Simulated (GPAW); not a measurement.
# A GW run on CuI (Marshite) in GPAW, with inputs changed, part 2 of 2

Aim: change inputs of a GW run on CuI (Marshite) and see what moves.

GPAW 26.7.0; PBE and many-body steps on it, plane waves. Known limits of the many-body steps: not at the basis limit; d shell near the gap, gap tends to lie low; no spin-orbit coupling.

So far. Step 3 (Treatment of q = 0): Against G0W0 in GPAW (4×4×4 mesh, 232 bands, screening to 150 eV, Godby-Needs plasmon pole), the gap moves by +0.295 eV. Step 4 (Fit frequency of the plasmon pole): Against G0W0 in GPAW (4×4×4 mesh, 232 bands, screening to 150 eV, Godby-Needs plasmon pole), the gap moves by +0.087 eV.

The database entry behind the starting cell differs from later determinations by our own check (about 0.15 % long (mineral sample)), so it need not match the best structure at ambient conditions.

## Step 7: Response cutoff of 2 eV

Level of this step: G0W0 on PBE, plane waves, PAW (GPAW).

Input file run.py:

```python
import json
import numpy as np
from gpaw.mpi import world
from gpaw.response.g0w0 import G0W0

gw = G0W0('full.gpw',
    filename='gw',
    kpts=[0],
    bands=(7, 11),
    ecut=2,
    nbands=29,
    integrate_gamma='WS',
    ppa=True)
gw.calculate()
res = {mode: {k: v for k, v in r.items() if k != 'sigma_eskwn'}
       for mode, r in gw.all_results.items()}

if world.rank == 0:
    with open('result.json', 'w') as f:
        json.dump(res, f, default=lambda x: x.tolist())
```

Started as:

```bash
$ mpirun -n 4 gpaw python run.py
```

Numbers of over 12 decimals in the logs are rounded to 6 here.

Output:

```text
Using integrator: PointIntegrator
FrequencyGridDescriptor(from 0.000+0.000j to 0.000+27.211j eV, 2 points)
Nonperiodic BCs:  [False False False]
Using integrator: PointIntegrator
FrequencyGridDescriptor(from 0.000+0.000j to 0.000+27.211j eV, 2 points)
Nonperiodic BCs:  [False False False]
  ___  _ _ _
 |   || | | |
 | | || | | |
 |__ ||_____|
 |___|

BZ k-points: Symmetries present (total): 24

  [... matrices ...]
64 k-points: 4 x 4 x 4 Monkhorst-Pack grid + [1/8,1/8,1/8]
8 k-points in the irreducible part of the Brillouin zone
       k-points in crystal coordinates                weights
   0:     0.00000000    0.00000000    0.00000000          1/64
   1:     0.25000000    0.25000000    0.00000000          6/64
   2:     0.25000000    0.25000000    0.25000000          8/64
[...]
6:     0.50000000    0.50000000    0.25000000         24/64
   7:     0.50000000    0.50000000    0.50000000          4/64

Distributing spins, k-points and bands (1 x 1 x 4) over 4 processes
Number of blocks: 1

Quasi particle states:
k-points (IBZ indices): [0]
Band range: (7, 11)
  [... matrices ...]
Computational parameters:
Plane wave cut-off: 2 eV
Number of bands: 29
Coulomb cutoff: None
Broadening: 0.1 eV

fxc modes: GW
Kernel: RPA
Using Godby-Needs plasmon-pole approximation:
  Fitting energy: i*E0, E0 = 1.000 Hartree
Summing all q:

Calculating screened Coulomb potential
No Coulomb truncation
FrequencyGridDescriptor(from 0.000+0.000j to 0.000+27.211j eV, 2 points)
Removing empty qpoint cache files...

Calculating chi0 body with:
    Ground state adapter containing:
    Number of spins: 1
    Number of kpoints: 64
    Number of irreducible kpoints: 8
    Number of completely occupied states: 9
    Number of partially occupied states: 9
    Occupied states memory: 2.145767 M / cpu

    Linear response parametrization:
    q_c: [0.0, 0.0, 0.0]
    Number of frequency points: 2
    Planewave cutoff: 2.0
    Number of bands: 29
    Number of planewaves: 1
    Broadening (eta): 1e-06
    comm.size: 4
    kncomm.size: 4
    blockcomm.size: 1

    Memory estimate of potentially large arrays:
        chi0_wGG: 3.0517578125e-05 M / cpu
Integrating chi0 body.

Symmetries of q_c:
    Direct symmetries (Uq -> q): 24
    Indirect symmetries (TUq -> q): 24
In total 48 allowed symmetries.

  [... matrices ...]
8 groups of equivalent kpoints. 87.5% reduction.

Integral kind: response function
Integrating chi0 head and wings.

Symmetries of q_c:
    Direct symmetries (Uq -> q): 24
    Indirect symmetries (TUq -> q): 24
In total 48 allowed symmetries.

  [... matrices ...]
8 groups of equivalent kpoints. 87.5% reduction.

Integral kind: response function wings

Calculating chi0 body with:
    Ground state adapter containing:
    Number of spins: 1
    Number of kpoints: 64
    Number of irreducible kpoints: 8
    Number of completely occupied states: 9
    Number of partially occupied states: 9
    Occupied states memory: 2.145767 M / cpu

    Linear response parametrization:
    q_c: [0.25, 0.25, 0.0]
    Number of frequency points: 2
    Planewave cutoff: 2.0
    Number of bands: 29
    Number of planewaves: 1
    Broadening (eta): 1e-06
    comm.size: 4
    kncomm.size: 4
    blockcomm.size: 1

    Memory estimate of potentially large arrays:
        chi0_wGG: 3.0517578125e-05 M / cpu
Integrating chi0 body.

Symmetries of q_c:
    Direct symmetries (Uq -> q): 4
    Indirect symmetries (TUq -> q): 4
In total 8 allowed symmetries.

  [... matrices ...]
18 groups of equivalent kpoints. 71.875% reduction.

Integral kind: response function

[... 2 further calls ...]

--- the script ended with ---
ValueError: zero-size array to reduction operation maximum which has no identity
```

Elapsed: 14 s, on 4 MPI ranks of Intel Xeon Platinum 8488C (Sapphire Rapids), shared host; peak memory 1.1 GiB.

The run stopped with an error after 14 s.

The program's words: ValueError: zero-size array to reduction operation maximum which has no identity

The fault put into this input: response cutoff of 2 eV.

## Step 8: Point outside the list

run.py, as its differences from that of step 7:

```diff
@@ -7,6 +7,6 @@
     filename='gw',
-    kpts=[0],
+    kpts=[13],
     bands=(7, 11),
-    ecut=2,
-    nbands=29,
+    ecut=150,
+    nbands=232,
     integrate_gamma='WS',
```

Started as:

```bash
$ mpirun -n 4 gpaw python run.py
```

Output:

```text
Using integrator: PointIntegrator
FrequencyGridDescriptor(from 0.000+0.000j to 0.000+27.211j eV, 2 points)
Nonperiodic BCs:  [False False False]
Using integrator: PointIntegrator
FrequencyGridDescriptor(from 0.000+0.000j to 0.000+27.211j eV, 2 points)
Nonperiodic BCs:  [False False False]
  ___  _ _ _
 |   || | | |
 | | || | | |
 |__ ||_____|
 |___|

--- the script ended with ---
IndexError: index 13 is out of bounds for axis 0 with size 8
```

Elapsed: 12 s, on 4 MPI ranks; peak memory 0.59 GiB.

The run stopped with an error after 12 s.

The program's words: IndexError: index 13 is out of bounds for axis 0 with size 8

The fault put into this input: point outside the list.

## Step 9: Side by side

Times are wall times on 4 MPI ranks of Intel Xeon Platinum 8488C (Sapphire Rapids), shared host, good to a factor of about two.

```tsv
run	mesh	bands	screening cutoff (eV)	DFT gap (eV)	gap on the mesh (eV)	direct (eV)	time
base	4×4×4	232	150	1.138	2.027	2.027	56 s
treatment of q = 0	4×4×4	232	150	1.138	2.322	2.322	56 s
fit frequency of the plasmon pole	4×4×4	232	150	1.138	2.114	2.114	55 s
fewer bands	4×4×4	19	150	1.138	2.508	2.508	9.8 s
low response cutoff	4×4×4	232	20	1.138	3.620	3.620	29 s
```

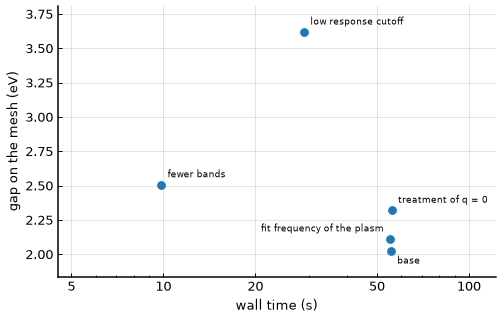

Result against wall time.

## Step 10: What came out

```yaml
base: 2.027 eV
treatment_of_q_0: 2.322 eV
fit_frequency_of_the_plasmon_pole: 2.114 eV
fewer_bands: 2.508 eV
low_response_cutoff: 3.620 eV
known_limits: not at the basis limit; d shell near the gap, gap tends to lie low; no spin-orbit coupling
```

Treatment of q = 0: +0.295 eV against base (keys changed: integrate_gamma). Fit frequency of the plasmon pole: +0.087 eV against base (keys changed: E0). Fewer bands: +0.481 eV against base (keys changed: nbands). Low response cutoff: +1.593 eV against base (keys changed: ecut_chi). Bands and cutoff are finite, so the gap is not at the basis limit. The miss can reach some tenths of an eV and take either sign; the mesh is an error of its own. These stock PAW sets were not made for GW; the filled d or f shell of I lies in the frozen core, which bears on start and correction. In the G0W0 runs levels were corrected at 1 k point alone, so a gap called «on the mesh» is the least over those, and an edge elsewhere would be missed. A d shell, filled or nearly so, lies near the gap. One-shot GW converges very slowly in bands there, not always from below, and on a semilocal start the gap tends to come out low; starts rich in exact exchange can overshoot instead. The many-body steps are scalar-relativistic: spin-orbit coupling is not in them.

[Paths, hosts, dates, memory and timing lines, banners, echoed tables and standing remarks are left out of the program output.]

[Logs are printed without paths, hosts, clocks, repeated set-up lines and the standing remarks that a program may print on its own settings, such as how far it seeks lower states.]

[Runs of the session that timed out or met a known fault of the program may be left out.]

[Hosts, paths, dates, database ids (printed as entryN), source tags and the programs' standing remarks are cut or masked in the printed files.]
